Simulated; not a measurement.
Single-point calculation, with input and output: CH4O

- system: CH4O
- method: RKS B3LYP-D4/def2-TZVPPD

The input adds 4 ghost centres (basis functions without nuclei or electrons, not drawn) at the places of a partner molecule, so the energy is that in the basis of the pair. The geometry: rigid move from PBE0-D4/def2-TZVP.

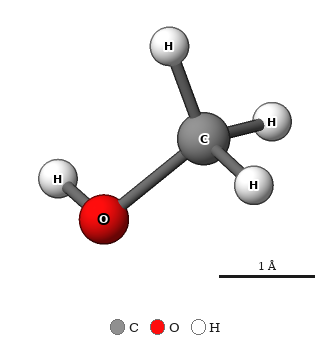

Figure 1. The input geometry (ball-and-stick view, seen at a tilt). Bond lengths as drawn: C–H 1.09 to 1.10 Å, C–O 1.41 Å and H–O 0.96 Å.

Input
```yaml
crystal:
  periodic: [false, false, false]
  atoms:
    - {symbol: C, position_ang: [-0.194633, -0.213440, -1.693299]}
    - {symbol: O, position_ang: [0.731336, 0.618442, -1.039063]}
    - {symbol: H, position_ang: [-0.078481, -0.050215, -2.765783]}
    - {symbol: H, position_ang: [-1.232835, 0.020701, -1.424250]}
    - {symbol: H, position_ang: [-0.018623, -1.278048, -1.491014]}
    - {symbol: H, position_ang: [0.628361, 0.494381, -0.089622]}
basis:
  gaussian:
    orbitals: "def2-TZVPPD.json"
    ghost_atoms:
      - {symbol: C, position_ang: [-0.273859, 0.693372, 4.479964]}
      - {symbol: C, position_ang: [0.447354, -0.261773, 4.532241]}
      - {symbol: H, position_ang: [-0.913217, 1.544601, 4.434607]}
      - {symbol: H, position_ang: [1.089203, -1.110577, 4.585639]}
hamiltonian: {xc: {name: B3LYP}, dispersion: d4}
```

Run on 4 threads of Arm Neoverse V1, 23 GiB of memory available, shared host.

Launched with:
```bash
dft run in.yaml --threads 4 --pin off --events-out ev --progress --plain --max-ram 9574MiB
```

The program's output
```
Functional definition: B3LYP
  name "B3LYP"
  cite "Stephens, Devlin, Chabalowski & Frisch, J. Phys. Chem. 98, 11623 (1994) doi:10.1021/j100096a001"
  cite "Becke, Phys. Rev. A 38, 3098 (1988) doi:10.1103/PhysRevA.38.3098"
  cite "Lee, Yang & Parr, Phys. Rev. B 37, 785 (1988) doi:10.1103/PhysRevB.37.785"
  cite "Vosko, Wilk & Nusair, Can. J. Phys. 58, 1200 (1980) doi:10.1139/p80-159"
  parameter a0 = 0.2
  parameter ax = 0.72
  parameter ac = 0.81
  exchange = (1 - a0 - ax)*slater_x + ax*b88_x + a0*exact_x
  correlation = (1 - ac)*vwn_rpa_c + ac*lyp_c
1010 factors; their error is unknown
mean field evaluation 1: about -3145.0498 eV, gradient 5.4e1 eV
mean field evaluation 2: about -3137.2738 eV, gradient 8.4e1 eV
mean field evaluation 4: about -3150.5228 eV, gradient 3.8e0 eV
mean field evaluation 8: about -3150.5418 eV, gradient 3.4e-2 eV
mean field -3150.54184985 eV, -115.7802774681 hartree, gradient 2.9e-5 eV, S^2 0.000000; 0 other end points of the search recorded, 0 dependent functions left out
reference -3150.54207212 eV, -115.7802856363 hartree; 9, 9 occupied and 244, 244 virtual orbitals, 1010 factors
Total energy: -3150.60847857 eV, -115.7827260285 hartree
```

Key numbers

| quantity | value |
| --- | --- |
| outcome | converged |
| total energy | −3150.6085 eV |
| mean-field energy | −3150.5421 eV |
| dispersion energy | −0.0664 eV |
| SCF solution under orbital rotations | stable |
| wall time | 1.5 s (CPU time 5.2 s) |
| peak memory | 0.5 GiB |
